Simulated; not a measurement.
# HfRu: substituted relatives

The structure type of HfRu is kept and its elements are changed: Ru → Os; Hf → Ti, Ru → Fe. Wanted are volume, gap and formation energy of each.

Computed with an electronic-structure code (DFT PBEsol, scalar-relativistic, plane waves, PAW, unless a step's input says otherwise).

1 further run of the same task is left out (set aside as unsound or not needed). Runs told in other sessions of the task aren't counted.

### Step 1. The system as given

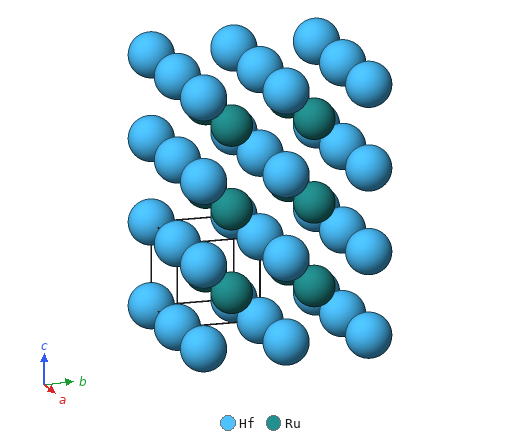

The starting structure, seen slightly off an axis (hafnium blue, ruthenium teal). 2×2×3 cells are drawn. Atoms on the faces are drawn again on the opposite ones.

As a file:

```
CELL_PARAMETERS angstrom
3.20877 0.00000 0.00000
0.00000 3.20877 0.00000
0.00000 0.00000 3.20877
ATOMIC_POSITIONS crystal
Hf 0.00000 0.00000 0.00000
Ru 0.50000 0.50000 0.50000
```

It is the result of an earlier relaxation at this level (volume 16.52 Å³/atom; gap on the mesh: none (metal)).

### Step 2. The substitution Ru → Os

The start of HfOs: fractional positions of relaxed HfRu, cell scaled by 0.996, a guess from tabulated radii.

### Step 3. Quick check of gap, pressure and forces (HfOs)

File input.yaml:

```yaml
crystal:
  lattice:
    - [3.1949219803, 0.0, 0.0]
    - [0.0, 3.1949219803, 0.0]
    - [0.0, 0.0, 3.1949219803]
  atoms:
    - { symbol: Hf, position: [0.0, 0.0, 0.0] }
    - { symbol: Os, position: [0.5, 0.5, 0.5] }
basis:
  ecutwfc: 420
kpoints:
  mp_grid: { grid: [6, 6, 6] }
hamiltonian:
  xc: pbesol
scf:
  occupations: { method: gaussian, width: 0.1 }
output:
  forces: true
  stress: true
  eigenvalues: true
```

Started as:

```sh
dft run input.yaml --threads 1 --pin off --max-ram 2560MiB --backend cpu --events-out ev --progress --plain --runs-dir out
```

What it wrote, cut to the lines that bear on the results:

```text
Warning: RAYON_NUM_THREADS=1 ignored (pool sized by the plan → 1); use --threads N
[...]
Pseudopotentials: kind: paw
Pseudopotential: Hf, paw, valence charge 26, recommended cutoff 420 eV (normal), Hf.paw
Pseudopotential: Os, paw, valence charge 16, recommended cutoff 420 eV (normal), Os.paw
Functional definition: PBEsol
[...]
Crystal: 2 atoms, lattice volume = 32.612 Å³
Basis set: ecut = 420 eV, 619 PW (Γ), exchange–correlation on 48×48×48 points (8 copies of the dense FFT grid, shifted against one another)
Bands: 26, of which v1, the nominal top of the filled ones, is band 21 counted from 1 (20 counted from 0)
Symmetry: 48 space group operations
Space group: Pm-3m (ITA 221), of the structure as read, at distance tolerance 3.2e-5 Å
[...]
SCF iter   7: F=-26850.304326 eV  HF=-26850.304326 eV  |F-HF|=1.10e-8  |Δ(HF+E_count)|=   3.85e-7  Δρ=6.70e-6  dr2=1.25e-8  ethr=2.38e-10  ⟨swp⟩=7.5  Hψ=2228  notcnv=0
[...]
SCF converged after 7 iterations
Free energy (F): -26850.304326 eV
[...]
E sigma→0 (E₀):  -26850.303014 eV
Entropy (-TS):   -0.002625 eV (-1.312 meV/atom)
Fermi energy:    24.883323 eV
[...]
--- Forces (eV/Å), atoms counted from 1 ---
  atom   1  Hf    -0.00000000     0.00000000     0.00000000
  atom   2  Os     0.00000000    -0.00000000     0.00000000
[...]
--- Stress (GPa, compression-positive) ---
        7.365839       0.000000       0.000000
        0.000000       7.365839       0.000000
        0.000000       0.000000       7.365839
  P = ⅓ Tr σ = 7.3658 GPa (73.658 kbar)
--- Band table (eV; the first three rows and the last of 20) ---
[... band rows left out ...]
[...]
```

It took 1.6 s on 1 thread of Arm Neoverse V1, shared host; peak memory 0.29 GiB.

From the probe: pressure 7.4 GPa, largest force 0.00 eV/Å, gap on this mesh none (metal). The gap decides the next run's mesh: 14×14×14 points.

### Step 4. Full relaxation (HfOs)

input.yaml, as its differences from that of step 3:

```diff
@@ -11,3 +11,3 @@
 kpoints:
-  mp_grid: { grid: [6, 6, 6] }
+  mp_grid: { grid: [14, 14, 14] }
 hamiltonian:
@@ -20 +20,6 @@
   eigenvalues: true
+relax:
+  adjacent_minimum: "off"
+  f_tol: 0.01
+  max_steps: 60
+  cell: { stress_tol: 0.1 }
```

Started as:

```sh
dft run input.yaml --threads 1 --pin off --max-ram 2560MiB --backend cpu --events-out ev --progress --plain --runs-dir out
```

What it wrote:

```text
Warning: RAYON_NUM_THREADS=1 ignored (pool sized by the plan → 1); use --threads N
Engine: dft, aarch64-unknown-linux-gnu
Pseudopotentials: kind: paw
Pseudopotential: Hf, paw, valence charge 26, recommended cutoff 420 eV (normal), Hf.paw
Pseudopotential: Os, paw, valence charge 16, recommended cutoff 420 eV (normal), Os.paw
Functional definition: PBEsol
  exchange = pbesol_x
  correlation = pbesol_c
Crystal: 2 atoms, lattice volume = 32.612 Å³
Basis set: ecut = 420 eV, 619 PW (Γ), exchange–correlation on 48×48×48 points (8 copies of the dense FFT grid, shifted against one another)
Bands: 26, of which v1, the nominal top of the filled ones, is band 21 counted from 1 (20 counted from 0)
Symmetry: 48 space group operations
Space group: Pm-3m (ITA 221), of the structure as read, at distance tolerance 3.2e-5 Å
k-points: 120 of 2744
Non-local potential: Hf, projectors of the file, l = 0: 3, l = 1: 2, l = 2: 2, l = 3: 3
Non-local potential: Os, projectors of the file, l = 0: 3, l = 1: 2, l = 2: 2, l = 3: 1
PAW form: soft (Blöchl's): semilocal exchange-correlation on the pseudo side does not see the compensation charge
PAW frozen core: Hf, regenerated for the run's functional, and the local potential with it (the file was generated under x = pbe(κ = 0.804, μ = 0.2195149727645171), c = pbe(β = 0.06672455060314922))
PAW frozen core: Os, regenerated for the run's functional, and the local potential with it (the file was generated under x = pbe(κ = 0.804, μ = 0.2195149727645171), c = pbe(β = 0.06672455060314922))
PAW one-centre angular grid: Hf, 590 points (default); XC on 64 Gauss nodes
PAW one-centre angular grid: Os, 590 points (default); XC on 64 Gauss nodes
Initial density: superposition of atomic densities (neutral atoms: chi_scale 0, normalization atom), corrected by the library's trained network
Initial wavefunctions: pseudopotential atomic-orbital guess
Functional: x = pbesol(κ = 0.804, μ = 0.12345679012345678), c = pbesol(β = 0.046)
SCF iter   1: F=—  HF=-26850.371768 eV  |F-HF|=—  |Δ(HF+E_count)|=         —  Δρ=9.28e-3  dr2=5.62e-2  ethr=1.77e-3  ⟨swp⟩=4.8  Hψ=11166  notcnv=0
preconditioner: auto → Kerker (q_TF=auto, 2.846 Å⁻¹)  [metal: Δε(μ)=0.105 eV  Ē_g=15.262 eV  σ=0.100 eV  W_gap=0.45  n_scr=18 (ndim 8)  ℏωp=36.8 eV  f_vac=0.000  D(μ)=0.23/eV (n_scr^D=0)]
SCF iter   2: F=—  HF=-26850.366205 eV  |F-HF|=—  |Δ(HF+E_count)|=   5.56e-3  Δρ=5.43e-3  dr2=2.03e-2  ethr=1.34e-4  ⟨swp⟩=1.0  Hψ=4080  notcnv=0
SCF iter   3: F=—  HF=-26850.362971 eV  |F-HF|=—  |Δ(HF+E_count)|=   3.23e-3  Δρ=8.38e-4  dr2=2.54e-4  ethr=4.83e-5  ⟨swp⟩=2.0  Hψ=3456  notcnv=0  defer=6
SCF iter   4: F=—  HF=-26850.362918 eV  |F-HF|=—  |Δ(HF+E_count)|=   5.33e-5  Δρ=1.39e-4  dr2=1.09e-5  ethr=6.04e-7  ⟨swp⟩=2.0  Hψ=4627  notcnv=0  defer=6
SCF iter   5: F=—  HF=-26850.362888 eV  |F-HF|=—  |Δ(HF+E_count)|=   2.98e-5  Δρ=1.39e-4  dr2=3.21e-6  ethr=2.60e-8  ⟨swp⟩=3.0  Hψ=5777  notcnv=0  defer=6
SCF iter   6: F=—  HF=-26850.362884 eV  |F-HF|=—  |Δ(HF+E_count)|=   3.44e-6  Δρ=4.32e-5  dr2=3.11e-7  ethr=7.65e-9  ⟨swp⟩=2.0  Hψ=4962  notcnv=0  defer=6
SCF iter   7: F=-26850.362884 eV  HF=-26850.362884 eV  |F-HF|=3.51e-8  |Δ(HF+E_count)|=   2.58e-7  Δρ=6.48e-6  dr2=6.27e-9  ethr=2.38e-10  ⟨swp⟩=7.6  Hψ=13346  notcnv=0
SCF 1 converged in 7 iterations: F = -26850.362884 eV  dr2 = 6.27e-9
relax step   1: F+E_penalty+E_count = -26850.36288412 eV  Δ(F+E_penalty+E_count) = +0.000e0 eV  max|allowed force component| = 1.262e-29 eV/Å  Δτ_max = 0.0000 Å  P = +6.954 GPa  Ω = 32.612 Å³  (7 SCF iters, dr2 threshold 1.00e-7 eV, accepted)
Crystal: 2 atoms, lattice volume = 35.915 Å³
Basis set: ecut = 420 eV, 739 PW (Γ), exchange–correlation on 48×48×48 points (8 copies of the dense FFT grid, shifted against one another)
Initial density: handed on by an earlier stage of this run
Initial wavefunctions: those handed on with the density
iter 1 solved again at ethr=4.73e-4 eV; its pass at ethr=3.10e-3 eV (dr2=1.99e-1 eV) is discarded
SCF iter   1: F=—  HF=-26850.298429 eV  |F-HF|=—  |Δ(HF+E_count)|=         —  Δρ=1.64e-2  dr2=1.98e-1  ethr=4.73e-4  ⟨swp⟩=1.3  Hψ=15506  notcnv=0
preconditioner: auto → Kerker (q_TF=auto, 2.800 Å⁻¹)  [metal: Δε(μ)=0.083 eV  Ē_g=14.877 eV  σ=0.100 eV  W_gap=0.41  n_scr=18 (ndim 8)  ℏωp=35.1 eV  f_vac=0.000  D(μ)=0.20/eV (n_scr^D=0)]
SCF iter   2: F=—  HF=-26850.278087 eV  |F-HF|=—  |Δ(HF+E_count)|=   2.03e-2  Δρ=9.32e-3  dr2=6.75e-2  ethr=4.70e-4  ⟨swp⟩=1.0  Hψ=3120  notcnv=0
SCF iter   3: F=—  HF=-26850.269578 eV  |F-HF|=—  |Δ(HF+E_count)|=   8.51e-3  Δρ=1.86e-3  dr2=7.87e-4  ethr=1.61e-4  ⟨swp⟩=2.0  Hψ=4740  notcnv=0
SCF iter   4: F=—  HF=-26850.266746 eV  |F-HF|=—  |Δ(HF+E_count)|=   2.83e-3  Δρ=1.13e-3  dr2=5.37e-4  ethr=1.87e-6  ⟨swp⟩=3.0  Hψ=6440  notcnv=0
SCF iter   5: F=—  HF=-26850.266688 eV  |F-HF|=—  |Δ(HF+E_count)|=   5.84e-5  Δρ=2.54e-4  dr2=2.14e-5  ethr=1.28e-6  ⟨swp⟩=2.3  Hψ=5463  notcnv=0
SCF iter   6: F=—  HF=-26850.266554 eV  |F-HF|=—  |Δ(HF+E_count)|=   1.34e-4  Δρ=7.79e-5  dr2=1.19e-6  ethr=5.10e-8  ⟨swp⟩=3.0  Hψ=6511  notcnv=0
SCF iter   7: F=—  HF=-26850.266531 eV  |F-HF|=—  |Δ(HF+E_count)|=   2.22e-5  Δρ=2.80e-5  dr2=3.67e-7  ethr=4.76e-10  ⟨swp⟩=7.6  Hψ=16791  notcnv=0
SCF iter   8: F=-26850.266531 eV  HF=-26850.266531 eV  |F-HF|=1.46e-8  |Δ(HF+E_count)|=   8.74e-7  Δρ=5.18e-6  dr2=4.46e-9  ethr=4.76e-10  ⟨swp⟩=5.1  Hψ=11654  notcnv=0
SCF 2 converged in 8 iterations: F = -26850.266531 eV  dr2 = 4.46e-9
relax step   2: F+E_penalty+E_count = -26850.26653051 eV  Δ(F+E_penalty+E_count) = +9.635e-2 eV  max|allowed force component| = 4.700e-30 eV/Å  Δτ_max = 0.0000 Å  P = -14.337 GPa  Ω = 35.915 Å³  energy of the carried Pulay correction = -1.581e-3 eV  (8 SCF iters, dr2 threshold 2.00e-7 eV, rejected (line search))
Crystal: 2 atoms, lattice volume = 33.622 Å³
Basis set: ecut = 420 eV, 691 PW (Γ), exchange–correlation on 48×48×48 points (8 copies of the dense FFT grid, shifted against one another)
iter 1 solved again at ethr=1.83e-4 eV; its pass at ethr=3.10e-3 eV (dr2=7.69e-2 eV) is discarded
SCF iter   1: F=—  HF=-26850.393797 eV  |F-HF|=—  |Δ(HF+E_count)|=         —  Δρ=1.08e-2  dr2=7.66e-2  ethr=1.83e-4  ⟨swp⟩=1.0  Hψ=14961  notcnv=0
preconditioner: auto → Kerker (q_TF=auto, 2.831 Å⁻¹)  [metal: Δε(μ)=0.086 eV  Ē_g=15.178 eV  σ=0.100 eV  W_gap=0.44  n_scr=18 (ndim 8)  ℏωp=36.2 eV  f_vac=0.000  D(μ)=0.20/eV (n_scr^D=0)]
SCF iter   2: F=—  HF=-26850.385922 eV  |F-HF|=—  |Δ(HF+E_count)|=   7.88e-3  Δρ=6.17e-3  dr2=2.64e-2  ethr=1.82e-4  ⟨swp⟩=1.0  Hψ=3120  notcnv=0
SCF iter   3: F=—  HF=-26850.381467 eV  |F-HF|=—  |Δ(HF+E_count)|=   4.45e-3  Δρ=9.03e-4  dr2=4.23e-4  ethr=6.29e-5  ⟨swp⟩=1.9  Hψ=3385  notcnv=0
SCF iter   4: F=—  HF=-26850.381505 eV  |F-HF|=—  |Δ(HF+E_count)|=   3.79e-5  Δρ=6.33e-4  dr2=5.84e-5  ethr=1.01e-6  ⟨swp⟩=2.0  Hψ=5525  notcnv=0
SCF iter   5: F=—  HF=-26850.381354 eV  |F-HF|=—  |Δ(HF+E_count)|=   1.51e-4  Δρ=1.81e-4  dr2=4.81e-6  ethr=1.39e-7  ⟨swp⟩=2.8  Hψ=5581  notcnv=0
SCF iter   6: F=—  HF=-26850.381345 eV  |F-HF|=—  |Δ(HF+E_count)|=   9.36e-6  Δρ=2.17e-5  dr2=2.02e-7  ethr=1.14e-8  ⟨swp⟩=1.7  Hψ=4435  notcnv=0
SCF iter   7: F=—  HF=-26850.381343 eV  |F-HF|=—  |Δ(HF+E_count)|=   2.17e-6  Δρ=6.94e-6  dr2=1.31e-8  ethr=4.82e-10  ⟨swp⟩=2.0  Hψ=5481  notcnv=0
SCF iter   8: F=—  HF=-26850.381343 eV  |F-HF|=—  |Δ(HF+E_count)|=  3.64e-11  Δρ=1.56e-6  dr2=6.23e-10  ethr=3.11e-11  ⟨swp⟩=2.0  Hψ=5108  notcnv=0
SCF iter   9: F=-26850.381343 eV  HF=-26850.381343 eV  |F-HF|=0.00e0  |Δ(HF+E_count)|=  4.77e-10  Δρ=2.85e-7  dr2=2.56e-11  ethr=1.00e-12  ⟨swp⟩=4.9  Hψ=12461  notcnv=0
SCF 3 converged in 9 iterations: F = -26850.381343 eV  dr2 = 2.56e-11
relax step   3: F+E_penalty+E_count = -26850.38134252 eV  Δ(F+E_penalty+E_count) = -1.846e-2 eV  max|allowed force component| = 2.728e-30 eV/Å  Δτ_max = 0.0000 Å  P = -0.744 GPa  Ω = 33.622 Å³  energy of the carried Pulay correction = -5.000e-4 eV  (9 SCF iters, accepted)
Crystal: 2 atoms, lattice volume = 33.518 Å³
iter 1 solved again at ethr=3.68e-7 eV; its pass at ethr=3.10e-3 eV (dr2=1.55e-4 eV) is discarded
SCF iter   1: F=—  HF=-26850.381680 eV  |F-HF|=—  |Δ(HF+E_count)|=         —  Δρ=4.99e-4  dr2=1.66e-4  ethr=3.68e-7  ⟨swp⟩=2.0  Hψ=13457  notcnv=0
preconditioner: auto → Kerker (q_TF=auto, 2.833 Å⁻¹)  [metal: Δε(μ)=0.087 eV  Ē_g=15.140 eV  σ=0.100 eV  W_gap=0.45  n_scr=18 (ndim 8)  ℏωp=36.3 eV  f_vac=0.000  D(μ)=0.19/eV (n_scr^D=0)]
SCF iter   2: F=—  HF=-26850.381647 eV  |F-HF|=—  |Δ(HF+E_count)|=   3.37e-5  Δρ=2.96e-4  dr2=6.05e-5  ethr=3.68e-7  ⟨swp⟩=1.0  Hψ=3120  notcnv=0
SCF iter   3: F=—  HF=-26850.381637 eV  |F-HF|=—  |Δ(HF+E_count)|=   9.32e-6  Δρ=5.00e-5  dr2=9.17e-7  ethr=1.44e-7  ⟨swp⟩=2.0  Hψ=3718  notcnv=0
SCF iter   4: F=—  HF=-26850.381637 eV  |F-HF|=—  |Δ(HF+E_count)|=   3.40e-7  Δρ=2.95e-5  dr2=2.07e-7  ethr=2.18e-9  ⟨swp⟩=2.0  Hψ=5508  notcnv=0
iter 5 did not close the SCF: its close was put off for the readings that it lacked (scf_convergence_deferred on its scf_iter line)
SCF iter   5: F=-26850.381637 eV  HF=-26850.381637 eV  |F-HF|=5.70e-8  |Δ(HF+E_count)|=   9.94e-8  Δρ=1.20e-5  dr2=5.91e-8  ethr=4.93e-10  ⟨swp⟩=2.0  Hψ=4834  notcnv=0
SCF iter   6: F=-26850.381637 eV  HF=-26850.381637 eV  |F-HF|=1.77e-9  |Δ(HF+E_count)|=   1.56e-8  Δρ=3.33e-6  dr2=3.32e-9  ethr=1.41e-10  ⟨swp⟩=2.3  Hψ=10441  notcnv=0
SCF 4 converged in 6 iterations: F = -26850.381637 eV  dr2 = 3.32e-9
relax step   4: F+E_penalty+E_count = -26850.38163678 eV  Δ(F+E_penalty+E_count) = -2.943e-4 eV  max|allowed force component| = 4.733e-30 eV/Å  Δτ_max = 0.0000 Å  P = -0.004 GPa  Ω = 33.518 Å³  energy of the carried Pulay correction = -4.492e-4 eV  (6 SCF iters, dr2 threshold 2.00e-7 eV, accepted)
Initial wavefunctions: pseudopotential atomic-orbital guess (no wavefunctions were taken with the density)
iter 1 solved again at ethr=3.01e-9 eV; its pass at ethr=3.10e-3 eV (dr2=1.26e-6 eV) is discarded
SCF iter   1: F=—  HF=-26850.382079 eV  |F-HF|=—  |Δ(HF+E_count)|=         —  Δρ=1.80e-4  dr2=3.71e-7  ethr=3.01e-9  ⟨swp⟩=3.8  Hψ=21690  notcnv=0
preconditioner: auto → Kerker (q_TF=auto, 2.833 Å⁻¹)  [metal: Δε(μ)=0.087 eV  Ē_g=15.138 eV  σ=0.100 eV  W_gap=0.45  n_scr=18 (ndim 8)  ℏωp=36.3 eV  f_vac=0.000  D(μ)=0.19/eV (n_scr^D=0)]
SCF iter   2: F=—  HF=-26850.382062 eV  |F-HF|=—  |Δ(HF+E_count)|=   1.67e-5  Δρ=9.31e-5  dr2=1.94e-7  ethr=8.83e-10  ⟨swp⟩=3.2  Hψ=6653  notcnv=0
SCF iter   3: F=—  HF=-26850.382062 eV  |F-HF|=—  |Δ(HF+E_count)|=   9.67e-8  Δρ=5.21e-5  dr2=5.16e-8  ethr=4.63e-10  ⟨swp⟩=2.0  Hψ=4137  notcnv=0
SCF iter   4: F=—  HF=-26850.382062 eV  |F-HF|=—  |Δ(HF+E_count)|=   4.50e-8  Δρ=1.85e-5  dr2=7.22e-9  ethr=1.23e-10  ⟨swp⟩=2.0  Hψ=5032  notcnv=0
SCF iter   5: F=—  HF=-26850.382062 eV  |F-HF|=—  |Δ(HF+E_count)|=   6.26e-9  Δρ=3.60e-6  dr2=3.40e-10  ethr=1.72e-11  ⟨swp⟩=2.6  Hψ=5619  notcnv=0
SCF iter   6: F=-26850.382062 eV  HF=-26850.382062 eV  |F-HF|=1.09e-11  |Δ(HF+E_count)|=  2.22e-10  Δρ=3.29e-7  dr2=4.39e-12  ethr=1.00e-12  ⟨swp⟩=4.5  Hψ=11362  notcnv=0
SCF 5 converged in 6 iterations: F = -26850.382062 eV  dr2 = 4.39e-12
relax step   5: F+E_penalty+E_count = -26850.38206236 eV  Δ(F+E_penalty+E_count) = -4.256e-4 eV  max|allowed force component| = 7.231e-30 eV/Å  Δτ_max = 0.0000 Å  P = -0.011 GPa  Ω = 33.518 Å³  stress off target by 1.08e-2 GPa  SCF on the basis re-selected at this cell (its energy is not comparable with the rows above)  (6 SCF iters)
basis re-selected at this cell: Δ(F+E_penalty+E_count) = -4.256e-4 eV, ΔP = -0.007 GPa vs the last step (what re-selecting the basis moved, of the pressure what is left beyond the Pulay correction that the steps carried, after the strain that the cell walked since its last selection, with what the two solves' SCF thresholds leave and, on support functions, any second-order correction that the steps lacked; it is no measure of the basis error at this ecutwfc). This SCF's stress stands 1.08e-2 GPa from its target on what of the cell is left free (relax.cell.stress_tol is 1.00e-1 GPa) and its largest allowed force component is 7.23e-30 eV/Å (relax.f_tol is 1.00e-2 eV/Å): within both
SCF converged after 6 iterations
Free energy (F): -26850.382062 eV
Harris-Foulkes:  -26850.382062 eV  (|F-HF|=1.09e-11)
Internal energy: -26850.381093 eV  (E = F + TS)
E sigma→0 (E₀):  -26850.381577 eV
Entropy (-TS):   -0.000970 eV (-0.485 meV/atom)
Fermi energy:    23.956858 eV
--- Per-component energies (eV) ---
  E_band       = 55.186149
  E_kinetic    = 989.831557
  E_local      = -5564.250001  (includes V_loc(G=0)·N_el)
  E_nonlocal   = -1236.187949
  E_hartree    = 2606.664758
  E_xc         = -564.390613
  E_vxc        = -551.555261  (∫ρ·V_xc dr)
  E_paw        = -15688.692324  (= ΣΔE_a)
  E_vpaw       = 1204.018439  (= ΣTr[D̂ρ^β])
  E_aug_tail   = -0.000072  (compensation charges beyond the density's cutoff)
  E_ewald      = -7394.855473
  E_core_change = 1.499025  (= ΣΔE_core)
  E_smearing   = -0.000970  (= −TS)
  E_closure    = 0.000000  (closes the sum)
  Σ components = -26850.382062   (vs F -26850.382062, Δ=0.00e0)
--- Forces (eV/Å), atoms counted from 1 ---
  atom   1  Hf     0.00000000    -0.00000000     0.00000000
  atom   2  Os     0.00000000     0.00000000    -0.00000000
  max |Σ_I F_I| component: 1.29e-29 eV/Å
--- Stress (GPa, compression-positive) ---
       -0.010820      -0.000000      -0.000000
       -0.000000      -0.010820      -0.000000
       -0.000000      -0.000000      -0.010820
  P = ⅓ Tr σ = -0.0108 GPa (-0.108 kbar)
--- Band table (eV; the first three rows and the last of 120) ---
  k-point 0: bands = ["-61.9596", "-37.6906", "-21.3622", "-21.3622", "-21.3622", "-6.2542", "-6.2542", "-6.2542", "12.3837", "12.3837", "12.3837", "12.3957", "12.3957", "12.3957", "12.4089", "14.8954", "18.5593", "18.5593", "22.3933", "22.3933", "22.3933", "26.5220", "26.5220", "30.1541", "30.1541", "30.1541"]
  k-point 1: bands = ["-61.9595", "-37.6899", "-21.3664", "-21.3616", "-21.3616", "-6.2767", "-6.2538", "-6.2538", "12.3821", "12.3844", "12.3844", "12.3933", "12.3959", "12.3959", "12.4078", "15.0157", "18.6163", "18.6501", "22.3771", "22.3771", "22.4316", "26.3587", "26.5731", "29.4715", "29.4715", "30.0569"]
  k-point 2: bands = ["-61.9591", "-37.6878", "-21.3782", "-21.3600", "-21.3600", "-6.3390", "-6.2527", "-6.2527", "12.3775", "12.3854", "12.3854", "12.3866", "12.3973", "12.3973", "12.4049", "15.3684", "18.7850", "18.9044", "22.3357", "22.3357", "22.5426", "25.9077", "26.6933", "28.3940", "28.3940", "29.7851"]
  k-point 119: bands = ["-61.9512", "-37.6399", "-21.4354", "-21.4354", "-21.4354", "-6.5951", "-6.5951", "-6.5951", "12.3747", "12.3782", "12.3782", "12.3782", "12.4133", "12.4133", "12.4133", "20.7796", "20.7796", "20.7796", "21.9048", "21.9048", "21.9048", "24.6431", "24.6431", "28.3481", "30.4130", "30.4130"]
--- Relaxed structure (4 steps of the walk, 3 accepted, 1 SCFs on fresh bases) ---
  F+E_penalty+E_count = -26850.38206236 eV   max|allowed force component| = 7.231e-30 eV/Å   (the final SCF, on the basis selected at the relaxed cell)
  cell:  # Å, volume = 33.5181 Å³
    - [3.224232213212683, 3.2098832406453924e-35, 1.6049416203226965e-35]
    - [3.2098832406453924e-35, 3.224232213212683, -1.925929944387236e-34]
    - [-2.407412430484045e-34, -1.925929944387236e-34, 3.224232213212683]
  atoms:
    - { symbol: Hf, position: [1.1421921328117126e-48, 5.710960664058563e-49, 5.710960664058563e-49] }
    - { symbol: Os, position: [0.5, 0.5, 0.5] }
```

Run time: 35 s. Hardware: 1 thread of Arm Neoverse V1, shared host; peak memory 0.4 GiB.

Relaxation path:

```csv
step,E - E(step 1) (eV/cell),largest force component (eV/Å),pressure (GPa),volume (Å³)
1,0.0000,0.0000,6.95,32.61
2,0.0964,0.0000,-14.34,35.92
3,-0.0185,0.0000,-0.74,33.62
4,-0.0188,0.0000,0.00,33.52
5,-0.0192,0.0000,-0.01,33.52
```

Step 1 is the start. Step 5 repeats the geometry before it on a plane-wave basis chosen anew for that cell, so its energy need not be comparable with the rows above. Step 2 was tried and not accepted.

|  | before | after | change |
| --- | --- | --- | --- |
| a (Å) | 3.195 | 3.224 | +0.9 % |
| b (Å) | 3.195 | 3.224 | +0.9 % |
| c (Å) | 3.195 | 3.224 | +0.9 % |
| volume (Å³/atom) | 16.31 | 16.76 | +2.8 % |
| shortest distance (Å) | 2.767 | 2.792 | +0.9 % |
| space group (0.01 Å) | Pm-3m | Pm-3m | same |

The run keeps the 48 symmetry operations of the start, so it could not have lowered the symmetry.

### Step 5. Hf → Ti, Ru → Fe: the starting cell

TiFe starts from the relaxed positions of HfRu, with all lengths scaled by 0.937, a guess from tabulated radii. Atoms that may carry a moment start with parallel spins.

[end of part 1 of 3]
